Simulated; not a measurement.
# Si: Ga on a Si site

Aim: make a Ga on a Si site in a supercell of 32 atoms of Si, relax it, in the charges 0, -1, and find its formation energy, moment and surroundings.

Method: DFT LDA, scalar-relativistic, plane waves, PAW.

### Step 1. The starting structure

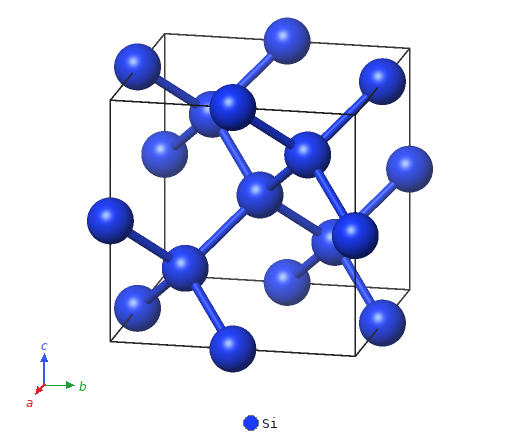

The starting structure, seen slightly off an axis (silicon blue). The cell drawn here is the conventional one.

Structure file:

```
CELL_PARAMETERS angstrom
0.00000 2.72185 2.72185
2.72185 0.00000 2.72185
2.72185 2.72185 0.00000
ATOMIC_POSITIONS crystal
Si 0.75000 0.75000 0.75000
Si 0.50000 0.50000 0.50000
```

The structure comes from the Materials Project (structure only).

### Step 2. Quick check of gap, pressure and forces

input.yaml reads:

```yaml
crystal:
  lattice:
    - [0.0, 2.72185119, 2.72185119]
    - [2.72185119, 0.0, 2.72185119]
    - [2.72185119, 2.72185119, 0.0]
  atoms:
    - { symbol: Si, position: [0.75, 0.75, 0.75] }
    - { symbol: Si, position: [0.5, 0.5, 0.5] }
basis:
  ecutwfc: 420
kpoints:
  mp_grid: { grid: [6, 6, 6] }
hamiltonian:
  xc: lda
scf:
  occupations: { method: gaussian, width: 0.1 }
output:
  forces: true
  stress: true
  eigenvalues: true
```

Command:

```sh
> dft run input.yaml --threads 4 --pin off --max-ram 8192MiB --backend cpu --events-out ev --progress --plain --runs-dir out
```

The log of the run, cut to the lines that bear on the results:

```text
Warning: RAYON_NUM_THREADS=4 ignored (pool sized by the plan → 4); use --threads N
[...]
Pseudopotentials: kind: paw
Pseudopotential: Si, paw, valence charge 4, recommended cutoff 420 eV (normal), Si.paw
Functional definition: SPW92
[...]
Crystal: 2 atoms, lattice volume = 40.330 Å³
Basis set: ecut = 420 eV, 749 PW (Γ)
Bands: 8, of which v1, the nominal top of the filled ones, is band 4 counted from 1 (3 counted from 0)
Symmetry: 48 space group operations
Space group: Fd-3m (ITA 227), of the structure as read, at distance tolerance 3.4e-5 Å
k-points: 16 of 216
[...]
SCF iter   1: F=—  HF=-1217.265494 eV  |F-HF|=—  |Δ(HF+E_count)|=         —  Δρ=4.05e-3  dr2=3.97e-3  ethr=1.77e-3  ⟨swp⟩=5.6  Hψ=1092  notcnv=0
[...]
SCF iter   6: F=-1217.264650 eV  HF=-1217.264650 eV  |F-HF|=1.82e-12  |Δ(HF+E_count)|=   2.67e-9  Δρ=1.63e-7  dr2=5.37e-12  ethr=1.28e-10  ⟨swp⟩=2.0  Hψ=420  notcnv=0
[...]
SCF converged after 6 iterations
Free energy (F): -1217.264650 eV
[...]
E sigma→0 (E₀):  -1217.264650 eV
Entropy (-TS):   -0.000000 eV (-0.000 meV/atom)
Fermi energy:    6.284612 eV
[...]
--- Forces (eV/Å), atoms counted from 1 ---
  atom   1  Si     0.00000000     0.00000000     0.00000000
  atom   2  Si     0.00000000    -0.00000000     0.00000000
[...]
--- Stress (GPa, compression-positive) ---
       -2.059014       0.000000      -0.000000
        0.000000      -2.059014      -0.000000
       -0.000000       0.000000      -2.059014
  P = ⅓ Tr σ = -2.0590 GPa (-20.590 kbar)
--- Band table (eV; the first three rows and the last of 16) ---
  k-point 0: bands = ["-5.9335", "5.9849", "5.9849", "5.9849", "8.5038", "8.5038", "8.5038", "9.0834"]
[...]
```

Run time: 0.99 s. Hardware: 4 threads of AMD EPYC (Zen 3), shared host; peak memory 0.28 GiB.

Read-out: pressure -2.1 GPa, largest force 0.00 eV/Å, gap on this mesh 0.61 eV. The gap decides the next run's mesh: 8×8×8 points and a smearing of 0.02 eV.

### Step 3. Full relaxation

Changes to input.yaml since step 2:

```diff
@@ -11,3 +11,3 @@
 kpoints:
-  mp_grid: { grid: [6, 6, 6] }
+  mp_grid: { grid: [8, 8, 8] }
 hamiltonian:
@@ -15,3 +15,3 @@
 scf:
-  occupations: { method: gaussian, width: 0.1 }
+  occupations: { method: gaussian, width: 0.02 }
 output:
@@ -20 +20,10 @@
   eigenvalues: true
+  write_density: true
+  write_potential: true
+  elf: true
+  volumetric_format: npy
+relax:
+  adjacent_minimum: "off"
+  f_tol: 0.005
+  max_steps: 80
+  cell: { stress_tol: 0.05 }
```

Command:

```sh
> dft run input.yaml --threads 4 --pin off --max-ram 8192MiB --backend cpu --events-out ev --progress --plain --runs-dir out
```

The log of the run:

```text
Warning: RAYON_NUM_THREADS=4 ignored (pool sized by the plan → 4); use --threads N
Engine: dft, x86_64-unknown-linux-gnu
Pseudopotentials: kind: paw
Pseudopotential: Si, paw, valence charge 4, recommended cutoff 420 eV (normal), Si.paw
Functional definition: SPW92
  exchange = slater_x
  correlation = pw_c
Crystal: 2 atoms, lattice volume = 40.330 Å³
Basis set: ecut = 420 eV, 749 PW (Γ)
Bands: 8, of which v1, the nominal top of the filled ones, is band 4 counted from 1 (3 counted from 0)
Symmetry: 48 space group operations
Space group: Fd-3m (ITA 227), of the structure as read, at distance tolerance 3.4e-5 Å
k-points: 29 of 512
Non-local potential: Si, projectors of the file, l = 0: 2, l = 1: 2, l = 2: 2
PAW form: soft (Blöchl's): semilocal exchange-correlation on the pseudo side does not see the compensation charge
PAW frozen core: Si, regenerated for the run's functional, and the local potential with it (the file was generated under x = pbe(κ = 0.804, μ = 0.2195149727645171), c = pbe(β = 0.06672455060314922))
PAW one-centre angular grid: Si, 110 points (default); XC on 64 Gauss nodes
Initial density: superposition of atomic densities (neutral atoms: chi_scale 0, normalization atom), corrected by the library's trained network
Initial wavefunctions: pseudopotential atomic-orbital guess
Functional: x = slater, c = lda
SCF iter   1: F=—  HF=-1217.286886 eV  |F-HF|=—  |Δ(HF+E_count)|=         —  Δρ=4.26e-3  dr2=4.35e-3  ethr=1.77e-3  ⟨swp⟩=6.2  Hψ=2110  notcnv=0
preconditioner: auto → none  [insulator: Δε(μ)=0.531 eV  Ē_g=9.377 eV  σ=0.020 eV  W_gap=1.00  n_scr=8 (ndim 8)  ℏωp=16.5 eV  f_vac=0.000  D(μ)=0.00/eV (n_scr^D=0)  ε∞_Penn≈4.1]
SCF iter   2: F=—  HF=-1217.286363 eV  |F-HF|=—  |Δ(HF+E_count)|=   5.23e-4  Δρ=1.97e-3  dr2=9.21e-4  ethr=5.44e-5  ⟨swp⟩=2.1  Hψ=539  notcnv=0
SCF iter   3: F=—  HF=-1217.286196 eV  |F-HF|=—  |Δ(HF+E_count)|=   1.67e-4  Δρ=8.31e-5  dr2=2.71e-6  ethr=1.15e-5  ⟨swp⟩=1.2  Hψ=244  notcnv=0
SCF iter   4: F=—  HF=-1217.286199 eV  |F-HF|=—  |Δ(HF+E_count)|=   2.43e-6  Δρ=2.88e-5  dr2=3.78e-7  ethr=3.39e-8  ⟨swp⟩=2.1  Hψ=348  notcnv=0
iter 5 did not close the SCF: its close was put off for the readings that it lacked (scf_convergence_deferred on its scf_iter line)
SCF iter   5: F=-1217.286199 eV  HF=-1217.286199 eV  |F-HF|=8.44e-9  |Δ(HF+E_count)|=   1.39e-7  Δρ=8.07e-6  dr2=1.96e-8  ethr=4.72e-9  ⟨swp⟩=2.0  Hψ=348  notcnv=0
SCF iter   6: F=-1217.286199 eV  HF=-1217.286199 eV  |F-HF|=6.59e-12  |Δ(HF+E_count)|=   5.74e-9  Δρ=2.13e-7  dr2=1.43e-11  ethr=2.45e-10  ⟨swp⟩=5.0  Hψ=1147  notcnv=0
SCF 1 converged in 6 iterations: F = -1217.286199 eV  dr2 = 1.43e-11
relax step   1: F+E_penalty+E_count = -1217.28619870 eV  Δ(F+E_penalty+E_count) = +0.000e0 eV  max|allowed force component| = 2.776e-17 eV/Å  Δτ_max = 0.0000 Å  P = -2.114 GPa  Ω = 40.330 Å³  (6 SCF iters, accepted)
[... 10 lines left out ...]
relax step   2: F+E_penalty+E_count = -1217.29218534 eV  Δ(F+E_penalty+E_count) = -5.987e-3 eV  max|allowed force component| = 1.850e-17 eV/Å  Δτ_max = 0.0000 Å  P = -0.518 GPa  Ω = 39.630 Å³  energy of the carried Pulay correction = +1.885e-4 eV  (4 SCF iters, dr2 threshold 2.00e-7 eV, accepted)
[... 16 lines left out ...]
relax step   4: F+E_penalty+E_count = -1217.29235526 eV  Δ(F+E_penalty+E_count) = +2.374e-4 eV  max|allowed force component| = 3.527e-17 eV/Å  Δτ_max = 0.0000 Å  P = +0.012 GPa  Ω = 39.408 Å³  stress off target by 1.16e-2 GPa  SCF on the basis re-selected at this cell (its energy is not comparable with the rows above)  (4 SCF iters)
[... 1 line left out ...]
SCF converged after 4 iterations
Free energy (F): -1217.292355 eV
Harris-Foulkes:  -1217.292355 eV  (|F-HF|=4.55e-13)
Internal energy: -1217.292355 eV  (E = F + TS)
E sigma→0 (E₀):  -1217.292355 eV
Fermi energy:    6.465677 eV
--- Per-component energies (eV) ---
  E_band       = 8.809584
  E_kinetic    = 81.489061
  E_local      = -55.931838  (includes V_loc(G=0)·N_el)
  E_nonlocal   = 54.261932
  E_hartree    = 14.698963
  E_xc         = -109.860479
  E_vxc        = -94.576196  (∫ρ·V_xc dr)
  E_paw        = -972.370245  (= ΣΔE_a)
  E_vpaw       = -5.831314  (= ΣTr[D̂ρ^β])
  E_aug_tail   = 0.000011  (compensation charges beyond the density's cutoff)
  E_ewald      = -229.748422
  E_core_change = 0.168661  (= ΣΔE_core)
  E_smearing   = -0.000000  (= −TS)
  E_closure    = -0.000000  (closes the sum)
  Σ components = -1217.292355   (vs F -1217.292355, Δ=0.00e0)
--- Forces (eV/Å), atoms counted from 1 ---
  atom   1  Si     0.00000000     0.00000000     0.00000000
  atom   2  Si     0.00000000    -0.00000000    -0.00000000
  max |Σ_I F_I| component: 3.70e-17 eV/Å
--- Stress (GPa, compression-positive) ---
        0.011642      -0.000000       0.000000
       -0.000000       0.011642      -0.000000
       -0.000000      -0.000000       0.011642
  P = ⅓ Tr σ = 0.0116 GPa (0.116 kbar)
--- Band table (eV; the first three rows and the last of 29) ---
  k-point 0: bands = ["-5.8542", "6.2205", "6.2205", "6.2205", "8.7527", "8.7527", "8.7527", "9.5835"]
  k-point 1: bands = ["-5.6472", "4.6002", "5.9264", "5.9264", "8.6827", "9.1830", "9.1830", "10.9249"]
  k-point 2: bands = ["-5.0428", "2.2444", "5.4511", "5.4511", "8.1950", "9.6980", "9.6980", "13.1023"]
  k-point 28: bands = ["-1.4793", "-1.4793", "2.2757", "2.2757", "10.4031", "10.4031", "11.1977", "11.1977"]
--- Relaxed structure (3 steps of the walk, 3 accepted, 1 SCFs on fresh bases) ---
  F+E_penalty+E_count = -1217.29235526 eV   max|allowed force component| = 3.527e-17 eV/Å   (the final SCF, on the basis selected at the relaxed cell)
  cell:  # Å, volume = 39.4085 Å³
    - [-1.1719355675659858e-33, 2.7009711366264293, 2.7009711366264293]
    - [2.7009711366264293, -1.4012273090462863e-34, 2.7009711366264293]
    - [2.7009711366264293, 2.7009711366264293, 1.1464587074015075e-34]
  atoms:
    - { symbol: Si, position: [0.75, 0.75, 0.75] }
    - { symbol: Si, position: [0.5, 0.5, 0.5] }
```

Run time: 3.1 s. Hardware: 4 threads of AMD EPYC (Zen 3), shared host; peak memory 0.31 GiB.

Relaxation path:

```csv
step,energy from step 1 (eV/cell),largest force component (eV/Å),pressure (GPa),volume (Å³)
1,0.0000,0.0000,-2.11,40.33
2,-0.0060,0.0000,-0.52,39.63
3,-0.0064,0.0000,0.02,39.41
4,-0.0062,0.0000,0.01,39.41
```

Step 1 is the start. Step 4 repeats the geometry before it on a plane-wave basis chosen anew for that cell, so its energy need not be comparable with the rows above.

Lengths and angles in the start's conventional setting:

|  | before | after | change |
| --- | --- | --- | --- |
| a (Å) | 5.444 | 5.402 | -0.8 % |
| b (Å) | 5.444 | 5.402 | -0.8 % |
| c (Å) | 5.444 | 5.402 | -0.8 % |
| volume (Å³/atom) | 20.16 | 19.70 | -2.3 % |
| shortest distance (Å) | 2.357 | 2.339 | -0.8 % |
| space group (0.01 Å) | Fd-3m | Fd-3m | same |

Forces and stress were held to the start's 48 operations: a distortion of lower symmetry was not tested.

The maps below are laid out on this run's own conventional cell (a, b, c = 5.402, 5.402, 5.402 Å).

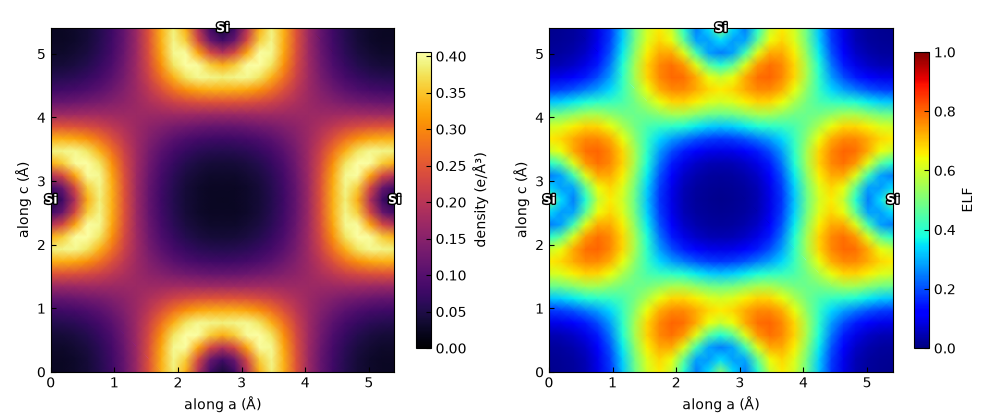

Density (left) and ELF (right) in a lattice plane of the grid's cell (edges 5.40 and 5.40 Å, at 0.000 of the third edge), which holds Si. Only atoms in the plane are labelled. Both are smooth fields of the valence electrons: close to the nuclei they are not physical.

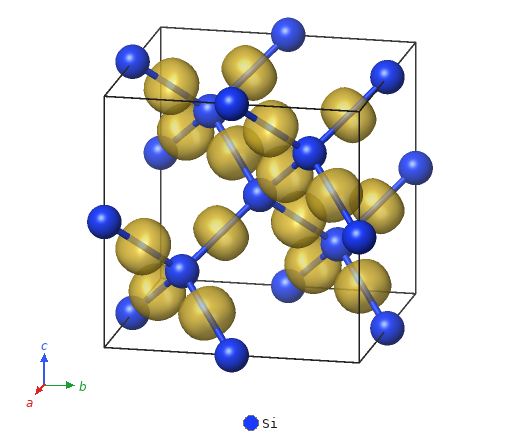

Surface of ELF = 0.85, drawn in one cell.

The highest ELF values outside the cores: 0.95 on the Si–Si line, 1.0 Å from Si.

### Step 4. Changing settings: n_extra_bands 32, dr2_threshold 1.0e-09

Changes to input.yaml since step 3:

```diff
@@ -16,10 +16,8 @@
   occupations: { method: gaussian, width: 0.02 }
+  n_extra_bands: 32
+  convergence: { dr2_threshold: 1.0e-09 }
 output:
   forces: true
+  eigenvalues: true
   stress: true
-  eigenvalues: true
-  write_density: true
-  write_potential: true
-  elf: true
-  volumetric_format: npy
 relax:
```

Command:

```sh
> dft run input.yaml --threads 4 --pin off --max-ram 8192MiB --backend cpu --events-out ev --progress --plain --runs-dir out
```

The log of the run, cut to the lines that bear on the results:

```text
Warning: relax.cell: scf.convergence.dr2_threshold = 1e-9 eV is looser than the 2e-10 eV advised for a relaxation that steers and ends on the stress (1e-10 eV for each atom of the cell: 2). What an SCF threshold leaves in a stress goes as its square root, and in the free energy as the [...]
Warning: RAYON_NUM_THREADS=4 ignored (pool sized by the plan → 4); use --threads N
scf.n_extra_bands = 32 over 4 filled bands (N_el = 8.0): the run solves 36 bands
[...]
Pseudopotentials: kind: paw
Pseudopotential: Si, paw, valence charge 4, recommended cutoff 420 eV (normal), Si.paw
Functional definition: SPW92
[...]
       -0.000000      -0.000000       0.011543
  P = ⅓ Tr σ = 0.0115 GPa (0.115 kbar)
--- Band table (eV; the first three rows and the last of 29) ---
[...]
--- Relaxed structure (3 steps of the walk, 3 accepted, 1 SCFs on fresh bases) ---
  F+E_penalty+E_count = -1217.29235525 eV   max|allowed force component| = 1.203e-16 eV/Å   (the final SCF, on the basis selected at the relaxed cell)
  cell:  # Å, volume = 39.4085 Å³
    - [2.4203017156254052e-34, 2.700972062464553, 2.700972062464553]
    - [2.700972062464553, 3.6941447238493025e-34, 2.700972062464553]
    - [2.700972062464553, 2.700972062464553, 1.5923037602798716e-34]
  atoms:
    - { symbol: Si, position: [0.75, 0.75, 0.75] }
    - { symbol: Si, position: [0.5, 0.5, 0.5] }
```

Wall time 4.3 s (4 threads of AMD EPYC (Zen 3), shared host); peak memory 0.33 GiB.

| run | ending | energy change | pressure (GPa) | gap (eV) | force (eV/Å) | cycles | time |
| --- | --- | --- | --- | --- | --- | --- | --- |
| step 3 | converged | 0 | 0.0 | 0.49 | 0.00 | - | 3.1 s |
| variant | converged | 0.0 meV/atom | 0.0 | 0.49 | 0.00 | - | 4.3 s |

The changed band count and convergence setting doesn't alter the result here (within 0.5 meV/atom).

### Step 5. Second relaxation, mesh chosen anew

input.yaml reads:

```yaml
crystal:
  lattice:
    - [0.0, 2.7009711366, 2.7009711366]
    - [2.7009711366, 0.0, 2.7009711366]
    - [2.7009711366, 2.7009711366, 0.0]
  atoms:
    - { symbol: Si, position: [0.75, 0.75, 0.75] }
    - { symbol: Si, position: [0.5, 0.5, 0.5] }
basis:
  ecutwfc: 420
kpoints:
  mp_grid: { grid: [12, 12, 12] }
hamiltonian:
  xc: lda
scf:
  occupations: { method: gaussian, width: 0.02 }
output:
  forces: true
  stress: true
  eigenvalues: true
relax:
  adjacent_minimum: "off"
  f_tol: 0.005
  max_steps: 80
  cell: { stress_tol: 0.05 }
```

Command:

```sh
> dft run input.yaml --threads 4 --pin off --max-ram 8192MiB --backend cpu --events-out ev --progress --plain --runs-dir out
```

The log of the run, cut to the lines that bear on the results:

```text
Warning: RAYON_NUM_THREADS=4 ignored (pool sized by the plan → 4); use --threads N
[...]
Pseudopotentials: kind: paw
Pseudopotential: Si, paw, valence charge 4, recommended cutoff 420 eV (normal), Si.paw
Functional definition: SPW92
[...]
Crystal: 2 atoms, lattice volume = 39.408 Å³
Basis set: ecut = 420 eV, 749 PW (Γ)
Bands: 8, of which v1, the nominal top of the filled ones, is band 4 counted from 1 (3 counted from 0)
Symmetry: 48 space group operations
[...]
--- Relaxed structure (1 steps of the walk, 1 accepted, 1 SCFs on fresh bases) ---
  F+E_penalty+E_count = -1217.29656280 eV   max|allowed force component| = 1.850e-17 eV/Å   (the final SCF, on the basis selected at the relaxed cell)
  cell:  # Å, volume = 39.4085 Å³
    - [0.0, 2.7009711366, 2.7009711366]
    - [2.7009711366, 0.0, 2.7009711366]
    - [2.7009711366, 2.7009711366, 0.0]
  atoms:
    - { symbol: Si, position: [0.7500000000000001, 0.7500000000000001, 0.7500000000000001] }
    - { symbol: Si, position: [0.5, 0.5, 0.5] }
```

Wall time 2.9 s (4 threads of AMD EPYC (Zen 3), shared host); peak memory 0.34 GiB.

The steps of the relaxation:

```
step  E - E(step 1) (eV/cell)  largest force component (eV/Å)  pressure (GPa)  volume (Å³)
   1                   0.0000                          0.0000            0.00        39.41
   2                   0.0000                          0.0000            0.00        39.41
```

Step 1 is the start. Step 2 repeats the geometry before it on a plane-wave basis chosen anew for that cell, so its energy need not be comparable with the rows above.

Lengths and angles in the start's conventional setting:

|  | before | after | change |
| --- | --- | --- | --- |
| a (Å) | 5.402 | 5.402 | 0.0 % |
| b (Å) | 5.402 | 5.402 | 0.0 % |
| c (Å) | 5.402 | 5.402 | 0.0 % |
| volume (Å³/atom) | 19.70 | 19.70 | 0.0 % |
| shortest distance (Å) | 2.339 | 2.339 | 0.0 % |
| space group (0.01 Å) | Fd-3m | Fd-3m | same |

The run keeps the 48 symmetry operations of the start, so it could not have lowered the symmetry.

### Step 6. A further run, with the input changed

Changes to input.yaml since step 5:

```diff
@@ -9,3 +9,3 @@
 basis:
-  ecutwfc: 420
+  ecutwfc: 30
 kpoints:
@@ -16,6 +16,7 @@
   occupations: { method: gaussian, width: 0.02 }
+  max_iter: 60
 output:
   forces: true
+  eigenvalues: true
   stress: true
-  eigenvalues: true
 relax:
```

Command:

```sh
> dft run input.yaml --threads 4 --pin off --max-ram 8192MiB --backend cpu --events-out ev --progress --plain --runs-dir out
```

The log of the run, cut to the lines that bear on the results:

```text
Warning: basis.ecutwfc = 30 eV is below the records' recommended 420 eV, and the density's cutoff is lower with it unless basis.ecutrho_ratio is high enough to keep the records' density cutoff: compare with a run at a higher cutoff
Warning: RAYON_NUM_THREADS=4 ignored (pool sized by the plan → 4); use --threads N
[...]
Pseudopotentials: kind: paw
Pseudopotential: Si, paw, valence charge 4, recommended cutoff 420 eV (normal), Si.paw
Functional definition: SPW92
[...]
Crystal: 2 atoms, lattice volume = 39.408 Å³
Basis set: ecut = 30 eV, 15 PW (Γ)
[...]
  k-point 0: bands = ["-5.8604", "8.0629", "8.0629", "8.0629", "11.8723", "11.8723", "11.8723", "13.4294"]
[...]
--- Relaxed structure (7 steps of the walk, 7 accepted, 3 SCFs on fresh bases) ---
  F+E_penalty+E_count = -1209.83946877 eV   max|allowed force component| = 8.327e-17 eV/Å   (the final SCF, on the basis selected at the relaxed cell)
  cell:  # Å, volume = 34.5874 Å³
    - [-7.448535292517529e-33, 2.5860059122538046, 2.5860059122538046]
    - [2.5860059122538046, -5.541478783845666e-33, 2.5860059122538046]
    - [2.5860059122538046, 2.5860059122538046, -3.0922539024635113e-33]
  atoms:
    - { symbol: Si, position: [0.75, 0.75, 0.75] }
    - { symbol: Si, position: [0.5, 0.5, 0.5] }
```

Wall time 3.7 s (4 threads of AMD EPYC (Zen 3), shared host); peak memory 0.26 GiB.

### Step 7. Checking the result

The program finished normally, with warnings (cutoff below recommended). Its log warns: «basis.ecutwfc = 30 eV is below the records' recommended 420 eV ...»

In the input, basis.ecutwfc is 30. With so few plane waves the basis is incomplete by a wide margin. The potentials' recommended cutoff is 420 eV.

To undo it: set basis.ecutwfc to 420.

| run | ending | energy change | pressure (GPa) | gap (eV) | force (eV/Å) | cycles | time |
| --- | --- | --- | --- | --- | --- | --- | --- |
| step 5 | converged | 0 | 0.0 | 0.44 | 0.00 | - | 2.9 s |
| altered | converged | +3.73 eV/atom | 0.0 | 1.47 | 0.00 | - | 3.7 s |

Changing the cutoff moves the energy by +3.73 eV/atom, and the gap on the mesh goes from 0.44 to 1.47 eV and the final volume goes from 39.41 to 34.59 Å³. The lower cutoff gives the higher energy: the smaller basis describes the state less well. The log warns that the cutoff is under what these potentials recommend, so the shift is basis error.

### Step 8. The gap over the whole zone of the host

Changes to input.yaml since step 5:

```diff
@@ -10,4 +10,6 @@
   ecutwfc: 420
+  xc_grid: 2
 kpoints:
   mp_grid: { grid: [12, 12, 12] }
+  band_path: { path: [VBM, CBM], npoints: 2 }
 hamiltonian:
@@ -20,6 +22 @@
   eigenvalues: true
-relax:
-  adjacent_minimum: "off"
-  f_tol: 0.005
-  max_steps: 80
-  cell: { stress_tol: 0.05 }
```

Command:

```sh
> dft run input.yaml --threads 4 --pin off --max-ram 8192MiB --backend cpu --events-out ev --progress --plain --runs-dir out
```

The log of the run, cut to the lines that bear on the results:

```text
[...]
SCF converged after 6 iterations
Free energy (F): -1217.296563 eV
[...]
E sigma→0 (E₀):  -1217.296563 eV
Fermi energy:    6.440234 eV
[...]
--- Forces (eV/Å), atoms counted from 1 ---
  atom   1  Si    -0.00000000     0.00000000    -0.00000000
  atom   2  Si     0.00000000     0.00000000     0.00000000
[...]
--- Stress (GPa, compression-positive) ---
        0.003450       0.000000       0.000000
        0.000000       0.003450       0.000000
       -0.000000       0.000000       0.003450
  P = ⅓ Tr σ = 0.0035 GPa (0.035 kbar)
--- Band table (eV; the first three rows and the last of 72) ---
  k-point 0: bands = ["-5.8556", "6.2187", "6.2187", "6.2187", "8.7517", "8.7517", "8.7517", "9.5817"]
[...]
```

It took 3.4 s on 4 threads of AMD EPYC (Zen 3), shared host; peak memory 0.33 GiB.

The edges found: valence top at (0.000, 0.000, 0.000), conduction bottom at (0.000, 0.422, 0.422), gap 0.443 eV.

(Part 1 of 3 ends here.)
